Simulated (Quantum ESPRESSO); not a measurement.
# Collinear magnetic orders of CrSe2 with Quantum ESPRESSO

Does CrSe2 prefer parallel or opposed moments, or none?

Method: PBE with U = 3.5 eV on Cr d (ortho-atomic projectors); plane waves with GBRV 1.5 PBE potentials, no spin-orbit coupling, in Quantum ESPRESSO 7.5.

## (1) Set-up

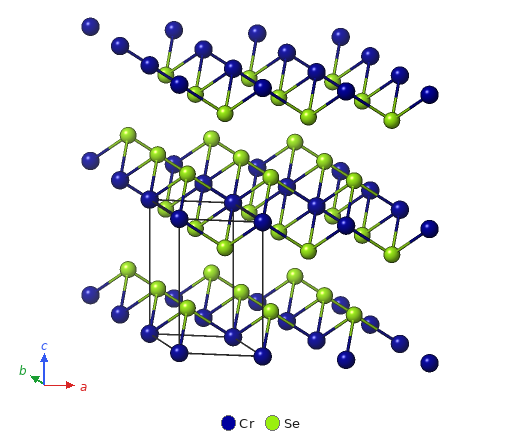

Start, viewed slightly off an axis; chromium blue, selenium green. 3×3×2 cells are drawn. Bonds to atoms that aren't drawn are left out. Some periodic images of atoms are drawn too.

The cell comes from Materials Project 2023-11-01, a database of computed structures, and need not be the stable phase.

## (2) Run 1, typed as ferro +

The signs are those of the starting moments on the seeded atoms, the atoms that are given a moment.

pw.in

```
&CONTROL
  calculation = 'scf'
  prefix = 'pwscf'
  outdir = './tmp'
  pseudo_dir = './pseudo'
  disk_io = 'nowf'
/
&SYSTEM
  ibrav = 0
  celldm(1) = 8
  nat = 3
  ntyp = 2
  ecutwfc = 40
  ecutrho = 280
  nbnd = 22
  occupations = 'smearing'
  smearing = 'fd'
  degauss = 0.00367493
  nspin = 2
  starting_magnetization(1) = 0.2143
  starting_magnetization(2) = 0
/
&ELECTRONS
  conv_thr = 6d-09
  electron_maxstep = 150
  mixing_beta = 0.3
/
ATOMIC_SPECIES
Cr     51.9961 cr_pbe_v1.5.uspp.F.UPF
Se     78.9710 se_pbe_v1.uspp.F.UPF
CELL_PARAMETERS alat
   0.8333847648077    0.0000000000000    0.0000000000000
  -0.4166923824039    0.7217323774408    0.0000000000000
   0.0000000000000    0.0000000000000    1.3636799600999
ATOMIC_POSITIONS crystal
Cr      0.0000000000    0.0000000000    0.0000000000
Se      0.6666666700    0.3333333300    0.7528510100
Se      0.3333333300    0.6666666700    0.2471489900
K_POINTS automatic
8 8 4 0 0 0
HUBBARD {ortho-atomic}
U Cr-3d 3.5000
```

Launch:

```console
$ OMP_NUM_THREADS=1 mpirun -n 4 pw.x -nk 4 -in pw.in > pw.out
```

What it wrote:

```text
Program PWSCF v.7.5 starts

     Message from routine setup:
     using ibrav=0 with symmetry is DISCOURAGED, use correct ibrav instead

     K-points division:     npool     =       4
     Subspace diagonalization in iterative solution of the eigenvalue problem:

     G-vector sticks info
     --------------------
     sticks:   dense  smooth     PW     G-vecs:    dense   smooth      PW
     Sum         847     499    151                33233    14401    2431

     Using Slab Decomposition

     bravais-lattice index     =            0
     lattice parameter (alat)  =       8.0000  a.u.
     unit-cell volume          =     419.9564 (a.u.)^3
     number of atoms/cell      =            3
     number of atomic types    =            2
     number of electrons       =        26.00
     number of Kohn-Sham states=           22
     kinetic-energy cutoff     =      40.0000  Ry
     charge density cutoff     =     280.0000  Ry
     scf convergence threshold =      6.0E-09
     mixing beta               =       0.3000
     number of iterations used =            8  plain     mixing
     Exchange-correlation= SLA  PW   PBE  PBE
                           (   1   4   3   4   0   0   0)
     Hubbard projectors: ortho-atomic
     Hubbard parameters of DFT+U (Dudarev formulation) in eV:
     U(Cr-3d) =  3.5000

     Internal variables: lda_plus_u =T, lda_plus_u_kind = 0

     Internal variables: orbital_resolved =F, hub_pot_fix =F, apply_U = F

     celldm(1)=   8.000000  celldm(2)=   0.000000  celldm(3)=   0.000000
     celldm(4)=   0.000000  celldm(5)=   0.000000  celldm(6)=   0.000000

     crystal axes: (cart. coord. in units of alat)
               a(1) = (   0.833385   0.000000   0.000000 )
               a(2) = (  -0.416692   0.721732   0.000000 )
               a(3) = (   0.000000   0.000000   1.363680 )

     reciprocal axes: (cart. coord. in units 2 pi/alat)
               b(1) = (  1.199926  0.692778 -0.000000 )
               b(2) = (  0.000000  1.385555  0.000000 )
               b(3) = (  0.000000 -0.000000  0.733310 )

     PseudoPot. # 1 for Cr read from file:
     cr_pbe_v1.5.uspp.F.UPF
     Pseudo is Ultrasoft + core correction, Zval = 14.0
     Generated by new atomic code, or converted to UPF format
     Using radial grid of  857 points,  6 beta functions with:
                l(1) =   0
                l(2) =   0
                l(3) =   1
                l(4) =   1
                l(5) =   2
                l(6) =   2
     Q(r) pseudized with  8 coefficients,  rinner =    0.950   0.950   0.950
                                                       0.950   0.950

     PseudoPot. # 2 for Se read from file:
     se_pbe_v1.uspp.F.UPF
     Pseudo is Ultrasoft + core correction, Zval =  6.0
     Generated by new atomic code, or converted to UPF format
     Using radial grid of  877 points,  6 beta functions with:
                l(1) =   0
                l(2) =   0
                l(3) =   1
                l(4) =   1
                l(5) =   2
                l(6) =   2
     Q(r) pseudized with  8 coefficients,  rinner =    1.300   1.300   1.300
                                                       1.300   1.300

     atomic species   valence    mass     pseudopotential
     Cr               14.00    51.99610     Cr( 1.00)
     Se                6.00    78.97100     Se( 1.00)

     Starting magnetic structure
     atomic species   magnetization
     Cr              0.214
     Se              0.000

     12 Sym. Ops., with inversion, found

   Cartesian axes

     site n.     atom                  positions (alat units)
         1        Cr     tau(   1) = (   0.0000000   0.0000000   0.0000000  )
         2        Se     tau(   2) = (   0.4166924   0.2405775   1.0266478  )
         3        Se     tau(   3) = (  -0.0000000   0.4811549   0.3370321  )

     number of k points=    35  Fermi-Dirac smearing, width (Ry)=  0.0037
                       cart. coord. in units 2pi/alat
        k(    1) = (   0.0000000   0.0000000   0.0000000), wk =   0.0039062
        k(    2) = (   0.0000000   0.0000000   0.1833275), wk =   0.0078125
        k(    3) = (   0.0000000   0.0000000  -0.3666549), wk =   0.0039062
        k(    4) = (   0.0000000   0.1731944   0.0000000), wk =   0.0234375
        k(    5) = (   0.0000000   0.1731944   0.1833275), wk =   0.0234375
        [... 30 further k-points ...]

     Dense  grid:    33233 G-vectors     FFT dimensions: (  36,  36,  60)

     Smooth grid:    14401 G-vectors     FFT dimensions: (  27,  27,  45)

     Check: negative core charge=   -0.000002
     Generating pointlists ...
     new r_m :   0.2423 (alat units)  1.9386 (a.u.) for type    1
     new r_m :   0.2423 (alat units)  1.9386 (a.u.) for type    2

     Initial potential from superposition of free atoms

     starting charge      24.9998, renormalised to      26.0000

     negative rho (up, down):  1.091E-03 7.033E-04

     STARTING HUBBARD OCCUPATIONS:

     =================== HUBBARD OCCUPATIONS ===================
     ------------------------ ATOM    1 ------------------------
     Tr[ns(  1)] (up, down, total) =   3.40000  0.00000  3.40000
     Atomic magnetic moment for atom   1 =   3.40000
     [... lines left out ...]
     Number of occupied Hubbard levels =    3.4000

     Atomic wfc used for Hubbard projectors are orthogonalized

     Starting wfcs are   18 randomized atomic wfcs +    4 random wfcs

     Self-consistent Calculation

     iteration #  1     ecut=    40.00 Ry     beta= 0.30
     Davidson diagonalization with overlap
     ethr =  1.00E-02,  avg # of iterations =  5.3

     =================== HUBBARD OCCUPATIONS ===================
     ------------------------ ATOM    1 ------------------------
     Tr[ns(  1)] (up, down, total) =   3.17622  0.47547  3.65169
     Atomic magnetic moment for atom   1 =   2.70076
     [... lines left out ...]
     Number of occupied Hubbard levels =    3.6517

     negative rho (up, down):  8.582E-04 1.121E-03

     total energy              =    -262.39190241 Ry
     estimated scf accuracy    <       0.75000881 Ry

     total magnetization       =     2.06 Bohr mag/cell
     absolute magnetization    =     3.21 Bohr mag/cell

     iteration #  2     ecut=    40.00 Ry     beta= 0.30
     Davidson diagonalization with overlap
     ethr =  2.88E-03,  avg # of iterations =  1.9

     negative rho (up, down):  6.117E-04 1.203E-03

     total energy              =    -262.49598705 Ry
     estimated scf accuracy    <       1.15614884 Ry

     total magnetization       =     2.77 Bohr mag/cell
     absolute magnetization    =     3.83 Bohr mag/cell

     iteration #  3     ecut=    40.00 Ry     beta= 0.30
     Davidson diagonalization with overlap
     ethr =  2.88E-03,  avg # of iterations =  1.0

     negative rho (up, down):  2.319E-04 1.514E-03

     total energy              =    -262.61747960 Ry
     estimated scf accuracy    <       0.03278137 Ry

     total magnetization       =     2.58 Bohr mag/cell
     absolute magnetization    =     3.72 Bohr mag/cell

     [... further iterations left out ...]

     iteration # 10     ecut=    40.00 Ry     beta= 0.30
     Davidson diagonalization with overlap
     ethr =  3.36E-09,  avg # of iterations =  3.4

     negative rho (up, down):  0.000E+00 3.591E-03

     total energy              =    -262.63353345 Ry
     estimated scf accuracy    <       0.00000025 Ry

     total magnetization       =     2.59 Bohr mag/cell
     absolute magnetization    =     4.01 Bohr mag/cell

     iteration # 11     ecut=    40.00 Ry     beta= 0.30
     Davidson diagonalization with overlap
     ethr =  9.49E-10,  avg # of iterations =  2.2

     negative rho (up, down):  0.000E+00 3.592E-03

     total energy              =    -262.63353399 Ry
     estimated scf accuracy    <       0.00000004 Ry

     total magnetization       =     2.59 Bohr mag/cell
     absolute magnetization    =     4.02 Bohr mag/cell

     iteration # 12     ecut=    40.00 Ry     beta= 0.30
     Davidson diagonalization with overlap
     ethr =  1.37E-10,  avg # of iterations =  3.0

     negative rho (up, down):  0.000E+00 3.594E-03

     total energy              =    -262.63353411 Ry
     estimated scf accuracy    <       0.00000002 Ry

     total magnetization       =     2.59 Bohr mag/cell
     absolute magnetization    =     4.02 Bohr mag/cell

     iteration # 13     ecut=    40.00 Ry     beta= 0.30
     Davidson diagonalization with overlap
     ethr =  6.06E-11,  avg # of iterations =  2.2

     negative rho (up, down):  0.000E+00 3.594E-03

     Magnetic moment per site  (integrated on atomic sphere of radius R)
     atom   1 (R=0.242)  charge= 12.1083  magn=  2.9914
     atom   2 (R=0.242)  charge=  3.6852  magn= -0.2482
     atom   3 (R=0.242)  charge=  3.6852  magn= -0.2482

     End of self-consistent calculation

     =================== HUBBARD OCCUPATIONS ===================
     ------------------------ ATOM    1 ------------------------
     Tr[ns(  1)] (up, down, total) =   3.92943  0.58039  4.50982
     Atomic magnetic moment for atom   1 =   3.34904
     [... lines left out ...]
     Number of occupied Hubbard levels =    4.5098

     [... lines left out ...]
     the Fermi energy is     7.5013 ev

!    total energy              =    -262.63353421 Ry
     estimated scf accuracy    <          1.9E-09 Ry
     smearing contrib. (-TS)   =      -0.00061320 Ry
     internal energy E=F+TS    =    -262.63292101 Ry

     The total energy is F=E-TS. E is the sum of the following terms:
     one-electron contribution =    -141.65654323 Ry
     hartree contribution      =      80.42865451 Ry
     xc contribution           =     -82.03942650 Ry
     ewald contribution        =    -119.50823391 Ry
     Hubbard energy            =       0.14262812 Ry

     total magnetization       =     2.59 Bohr mag/cell
     absolute magnetization    =     4.02 Bohr mag/cell

     convergence has been achieved in  13 iterations

=------------------------------------------------------------------------------=
   JOB DONE.
=------------------------------------------------------------------------------=
```

The job ended after 11 s (4 MPI ranks of Intel Xeon 6975P-C (Granite Rapids), shared host; peak memory 0.45 GiB).

Spin moment in the atom's sphere by atom:

| atom | spin moment in the atom's sphere (μB) |
| --- | --- |
| Cr1 | 2.99 |
| Se2 | -0.25 |
| Se3 | -0.25 |

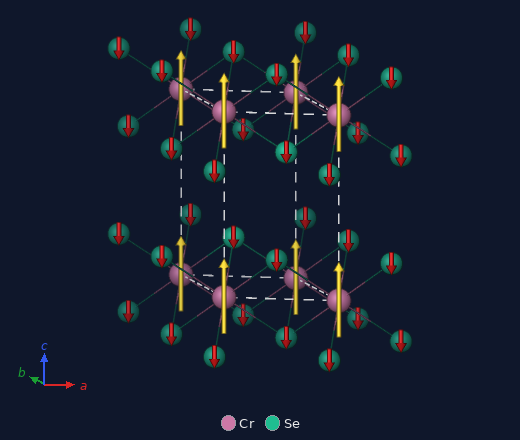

Spin moment in the atom's sphere as arrows, the longest 2.99 μB. Up and down stand for the sign. Arrows give size and sign along the axis of quantisation, drawn up and down the page. Each arrow also spans its atom, so small moments look longer than they are. The two directions have two colours. Some periodic images of atoms are drawn too.

This step gave:

| Item | Value |
| --- | --- |
| smearing term TS | 0.008343 eV |
| magnetization | 2.588 μB |
| absolute magnetization | 4.017 μB |
| final state | ferromagnetic |

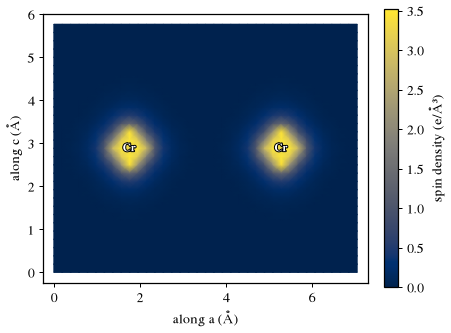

Spin density in the ac plane at fractional y = 0.000, with atoms of Cr within 0.2 Å of it. The map starts off the cell's origin, so that atoms lie inside it.

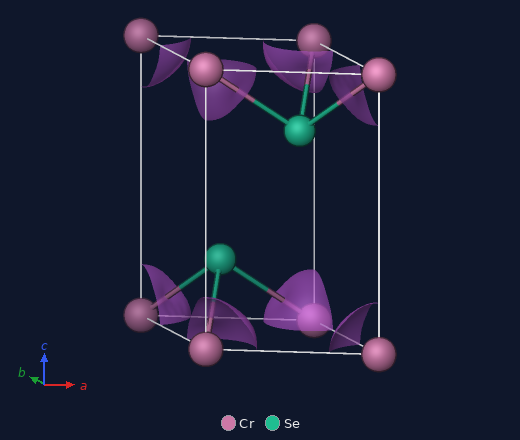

Surface of spin density = 0.14 e/Å³, which holds about 70 % of the integral of its size. Bonds to atoms that aren't drawn are left out.

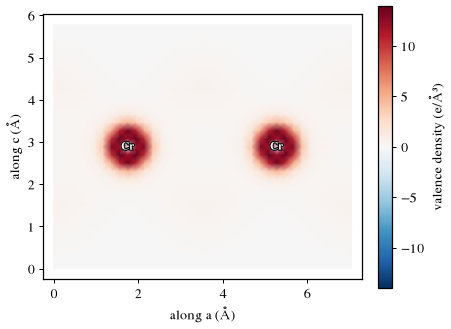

Valence density in the ac plane at fractional y = 0.000, with atoms of Cr within 0.2 Å of it. It is the smooth field of the valence electrons, not physical close to the nuclei. The map starts off the cell's origin, so that atoms lie inside it.

(Continued in part 2 of 2.)

[Logs and program files are shortened in this print: banners, set-up blocks, solver, clock and traceback lines can be left out without a mark of their own.]

[Logs are printed without paths, hosts, clocks, repeated set-up lines and the standing remarks that a program may print on its own settings, such as how far it seeks lower states.]

[Hosts, paths, dates, database ids (printed as entryN), source tags and the programs' standing remarks are cut or masked in the printed files.]

[Where a cell is said to come from a database of computed structures, the database is the Materials Project.]
